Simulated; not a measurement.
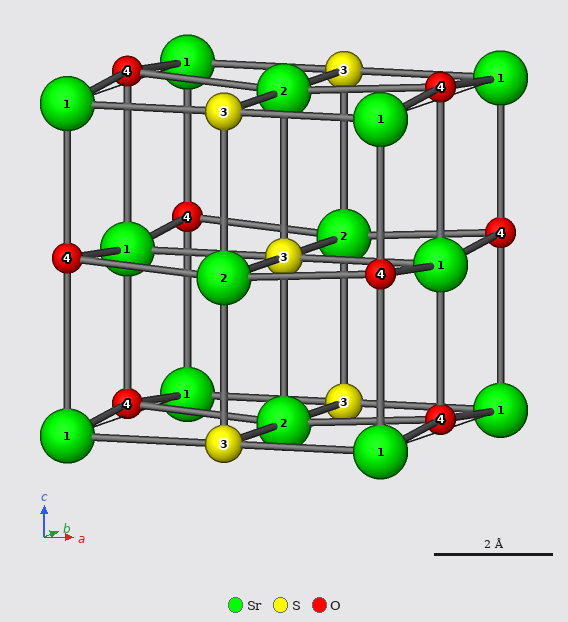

Fig. 1: The structure (ball-and-stick view of the cell 2 times as large as that of the calculation, set on its symmetry axes, seen slightly off an axis; atoms are numbered from 1 in the order of the input). Near neighbours in the crystal (not all of them lie inside the picture): Sr has 4 O at 2.66 to 3.06 Å and 2 S at 2.86 Å; Sr has 2 O at 2.87 Å and 4 S at 2.86 Å; S has 6 Sr at 2.86 Å; O has 6 Sr at 2.66 to 3.06 Å.

## Run report: Sr2SO, single-point calculation

- system: Sr2SO (Amm2, 4 atoms in the cell)
- method: DFT, LDA, plane waves, PAW, no spin polarisation

The structure derives from a Materials Project entry. Figures and captions count atoms from 1; the log counts them from 0 in places.

## Input
```yaml
crystal:
  lattice:
    - [4.043237, 0.0, 0.0]
    - [0.0, 4.043237, 0.0]
    - [0.0, 0.0, 5.718]
  atoms:
    - { symbol: Sr, position: [0.0, 0.0, 0.0] }
    - { symbol: Sr, position: [0.5, 0.5, 0.5] }
    - { symbol: S, position: [0.0, 0.0, 0.5] }
    - { symbol: O, position: [0.5349772611, 0.5349772611, 0.0] }
basis:
  ecutwfc: 420
kpoints:
  mp_grid: { grid: [8, 8, 6] }
hamiltonian:
  xc: lda
scf:
  occupations: { method: gaussian, width: 0.05 }
  convergence: { dr2_threshold: 1.0e-08 }
output:
  forces: true
  eigenvalues: true
  stress: true
```

Launched with:
```bash
dft run input.yaml --threads 1 --pin off --max-ram 1228MiB --backend cpu --events-out ev --progress --plain --runs-dir out
```

## Log
```
Warning: output.stress: scf.convergence.dr2_threshold = 1e-8 eV is looser than the 4e-10 eV advised for a printed stress (1e-10 eV for each atom of the cell: 4). What an SCF threshold leaves in a stress goes as its square root, and in the free energy as the threshold itself, and one threshold admits the most on a small cell: of the crystals measured, under no hybrid functional and no lock of the moments, on runs that ended without the residual-converged pass, on stresses that held no estimate of that error, the worst erred by over 100 MPa in a component at 1e-7 eV an atom and by under 5 at 1e-10. Set scf.convergence.dr2_threshold to 4e-10 eV or tighter. The threshold is an SCF's pass mark: one that does not reach it within its budget of iterations ends unconverged, or closes short of it on a stop that the run arms, and scf.convergence.dr2_threshold's page says what that costs each kind of run
Engine: dft, x86_64-unknown-linux-gnu
Pseudopotentials: kind: paw
Pseudopotential: Sr, paw, valence charge 10, recommended cutoff 420 eV (normal), Sr.paw
Pseudopotential: S, paw, valence charge 6, recommended cutoff 420 eV (normal), S.paw
Pseudopotential: O, paw, valence charge 6, recommended cutoff 420 eV (normal), O.paw
Functional definition: SPW92
  exchange = slater_x
  correlation = pw_c
Crystal: 4 atoms, lattice volume = 93.477 Å³
Basis set: ecut = 420 eV, 1875 PW (Γ)
Bands: 20, of which v1, the nominal top of the filled ones, is band 16 counted from 1 (15 counted from 0)
Symmetry: 4 space group operations
Space group: Amm2 (ITA 38), of the structure as read, at distance tolerance 4.5e-5 Å
k-points: 84 of 384 (time reversal used)
Non-local potential: Sr, projectors of the file, l = 0: 3, l = 1: 2, l = 2: 2
Non-local potential: S, projectors of the file, l = 0: 2, l = 1: 2, l = 2: 2
Non-local potential: O, projectors of the file, l = 0: 2, l = 1: 2, l = 2: 1
PAW form: soft (Blöchl's): semilocal exchange-correlation on the pseudo side does not see the compensation charge
PAW frozen core: Sr, regenerated for the run's functional, and the local potential with it (the file was generated under x = pbe(κ = 0.804, μ = 0.2195149727645171), c = pbe(β = 0.06672455060314922))
PAW frozen core: S, regenerated for the run's functional, and the local potential with it (the file was generated under x = pbe(κ = 0.804, μ = 0.2195149727645171), c = pbe(β = 0.06672455060314922))
PAW frozen core: O, regenerated for the run's functional, and the local potential with it (the file was generated under x = pbe(κ = 0.804, μ = 0.2195149727645171), c = pbe(β = 0.06672455060314922))
PAW one-centre angular grid: Sr, 110 points (default); XC on 64 Gauss nodes
PAW one-centre angular grid: S, 110 points (default); XC on 64 Gauss nodes
PAW one-centre angular grid: O, 110 points (default); XC on 64 Gauss nodes
Initial density: superposition of atomic densities (neutral atoms: chi_scale 0, normalization atom), corrected by the library's trained network
Initial wavefunctions: pseudopotential atomic-orbital guess
Functional: x = slater, c = lda
SCF iter   1: F=—  HF=-8320.062340 eV  |F-HF|=—  |Δ(HF+E_count)|=         —  Δρ=1.23e-2  dr2=1.62e-1  ethr=1.77e-3  ⟨swp⟩=10.0  Hψ=11128  notcnv=0
preconditioner: auto → Resta (q_TF=auto, 2.282 Å⁻¹)  ε∞=3.3  [insulator: Δε(μ)=2.011 eV  Ē_g=13.519 eV  σ=0.050 eV  W_gap=1.00  n_scr=20 (ndim 8)  ℏωp=20.3 eV  f_vac=0.000  D(μ)=0.00/eV (n_scr^D=0)  ε∞_Penn≈3.3]
SCF iter   2: F=—  HF=-8320.032034 eV  |F-HF|=—  |Δ(HF+E_count)|=   3.03e-2  Δρ=3.24e-3  dr2=1.03e-2  ethr=5.05e-4  ⟨swp⟩=2.3  Hψ=2886  notcnv=0
SCF iter   3: F=—  HF=-8320.029641 eV  |F-HF|=—  |Δ(HF+E_count)|=   2.39e-3  Δρ=1.18e-3  dr2=1.20e-3  ethr=3.23e-5  ⟨swp⟩=2.2  Hψ=2045  notcnv=0
SCF iter   4: F=—  HF=-8320.029350 eV  |F-HF|=—  |Δ(HF+E_count)|=   2.91e-4  Δρ=1.30e-4  dr2=1.57e-5  ethr=3.76e-6  ⟨swp⟩=2.2  Hψ=2068  notcnv=0
SCF iter   5: F=—  HF=-8320.029353 eV  |F-HF|=—  |Δ(HF+E_count)|=   2.75e-6  Δρ=3.86e-5  dr2=2.20e-6  ethr=4.89e-8  ⟨swp⟩=2.1  Hψ=2868  notcnv=0
SCF iter   6: F=—  HF=-8320.029351 eV  |F-HF|=—  |Δ(HF+E_count)|=   1.32e-6  Δρ=9.78e-6  dr2=9.99e-8  ethr=6.87e-9  ⟨swp⟩=2.0  Hψ=2184  notcnv=0
SCF iter   7: F=-8320.029352 eV  HF=-8320.029352 eV  |F-HF|=3.75e-10  |Δ(HF+E_count)|=   2.59e-8  Δρ=1.62e-6  dr2=2.57e-9  ethr=3.13e-11  ⟨swp⟩=7.7  Hψ=8819  notcnv=0
SCF 1 converged in 7 iterations: F = -8320.029352 eV  dr2 = 2.57e-9
  greatest PAW one-centre occupation: 0.987 electrons in one spin orbital (limit 2), on the Sr atom at site 1 (counted from 0), in its partial waves of l = 0
```

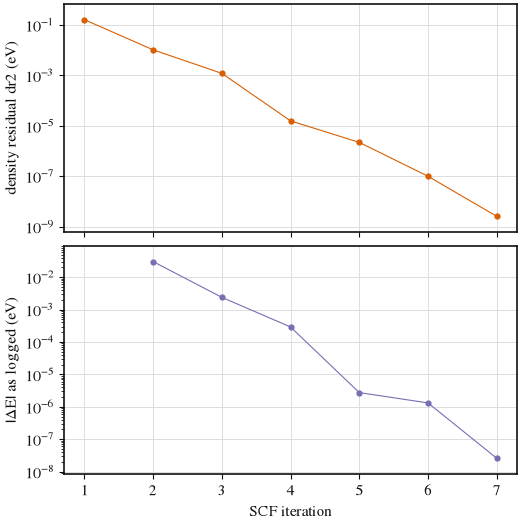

Fig. 2: Convergence of the self-consistent field: density residual dr2 and size of the energy change against the SCF iteration. The residual falls at every step.

```
SCF converged after 7 iterations
Free energy (F): -8320.029352 eV
Harris-Foulkes:  -8320.029352 eV  (|F-HF|=3.75e-10)
Internal energy: -8320.029352 eV  (E = F + TS)
E sigma→0 (E₀):  -8320.029352 eV
Fermi energy:    7.101526 eV
--- Per-component energies (eV) ---
  E_band       = -187.737008
  E_kinetic    = 771.253982
  E_local      = -1710.137890  (includes V_loc(G=0)·N_el)
  E_nonlocal   = 491.202063
  E_hartree    = 447.197912
  E_xc         = -513.454797
  E_vxc        = -506.552220  (∫ρ·V_xc dr)
  E_paw        = -5909.150836  (= ΣΔE_a)
  E_vpaw       = -127.901369  (= ΣTr[D̂ρ^β])
  E_aug_tail   = 0.002386  (compensation charges beyond the density's cutoff)
  E_ewald      = -1897.780562
  E_core_change = 0.838390  (= ΣΔE_core)
  E_smearing   = -0.000000  (= −TS)
  E_closure    = -0.000000  (closes the sum)
  Σ components = -8320.029352   (vs F -8320.029352, Δ=0.00e0)
--- Forces (eV/Å), atoms counted from 1 ---
  atom   1  Sr    -0.21949520    -0.21949520     0.00000000
  atom   2  Sr     0.13198481     0.13198481     0.00000000
  atom   3  S      0.06225016     0.06225016     0.00000000
  atom   4  O      0.02526235     0.02526235     0.00000000
  max |Σ_I F_I| component: 2.12e-6 eV/Å
--- Stress (GPa, compression-positive) ---
       -4.626376       0.130497       0.000000
        0.130497      -4.626376       0.000000
        0.000000       0.000000      -4.565609
  P = ⅓ Tr σ = -4.6061 GPa (-46.061 kbar)
--- Band table (eV; the first three rows and the last of 84) ---
  k-point 0: bands = ["-27.2094", "-27.1603", "-9.5601", "-9.3381", "-9.3264", "-9.1295", "-9.1081", "-9.0904", "-8.2328", "-5.2429", "4.6888", "5.4464", "5.4510", "5.9476", "5.9775", "5.9893", "8.2137", "8.7600", "10.5908", "10.6152"]
  k-point 1: bands = ["-27.2060", "-27.1635", "-9.5719", "-9.3329", "-9.3198", "-9.2183", "-9.1085", "-9.0971", "-8.1500", "-5.1511", "4.4399", "5.4267", "5.4286", "5.6566", "5.9195", "5.9708", "8.2770", "9.1219", "10.7335", "10.8474"]
  k-point 2: bands = ["-27.1971", "-27.1723", "-9.5787", "-9.3937", "-9.3053", "-9.3007", "-9.1221", "-9.1118", "-8.0095", "-4.9641", "3.9397", "5.2192", "5.3855", "5.4019", "5.8689", "5.9170", "8.4325", "9.7313", "10.3350", "11.3499"]
  k-point 83: bands = ["-27.1604", "-27.1596", "-9.5280", "-9.5265", "-9.4993", "-9.4919", "-9.2975", "-9.2588", "-7.9012", "-4.6697", "4.1056", "4.5247", "4.5396", "5.3118", "5.4560", "5.4888", "10.0466", "10.1197", "11.5527", "11.5618"]
```

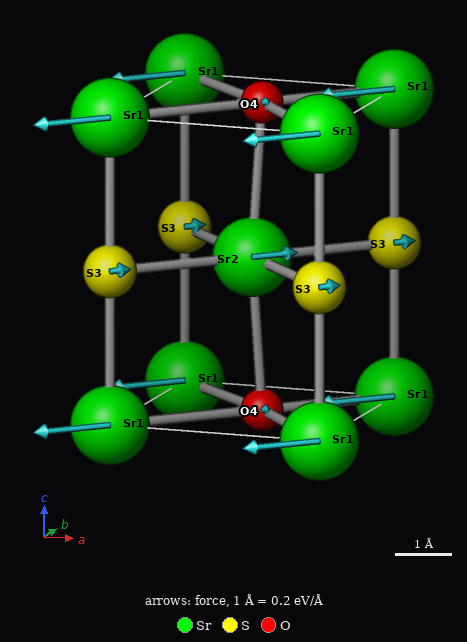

Fig. 3: Forces on the atoms as teal arrows (ball-and-stick view of the cell of the calculation, seen slightly off an axis; atoms are numbered from 1 in the order of the input). The largest act on Sr1 (0.31 eV/Å); Sr2 (0.19 eV/Å). The geometry is not a stationary point of this energy.

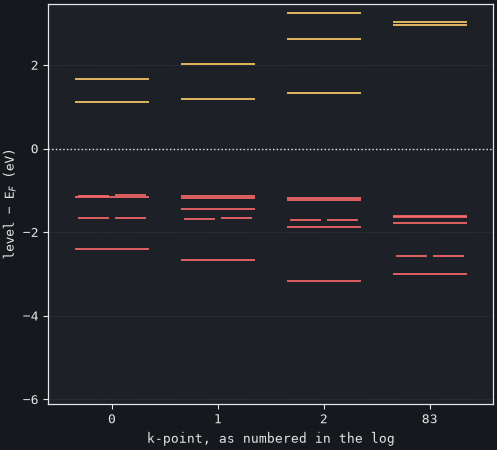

Fig. 4: Kohn–Sham levels near the Fermi level (dotted) at the few k-points that the log prints; levels within 0.02 eV of each other stand side by side. Among these points the highest filled and lowest empty levels are 2.22 eV apart, which is the gap on the mesh.

## Results in brief

```csv
quantity,value
outcome,converged
space group (tolerance 0.01 Å),Amm2 (38)
electrons treated,32
free energy,−8320.0294 eV
Fermi energy,7.102 eV
gap on the k-point mesh,2.22 eV
pressure,−4.61 GPa
largest force (length of the vector),0.310 eV/Å
hardware,"1 thread of an x86-64 CPU, shared host"
wall time,7 s
peak memory,0.5 GiB
```

## Notes

Settings chosen away from the usual ones: scf.convergence.dr2_threshold set to 1e-08. The program warns: the SCF threshold is looser than advised for the printed stress.
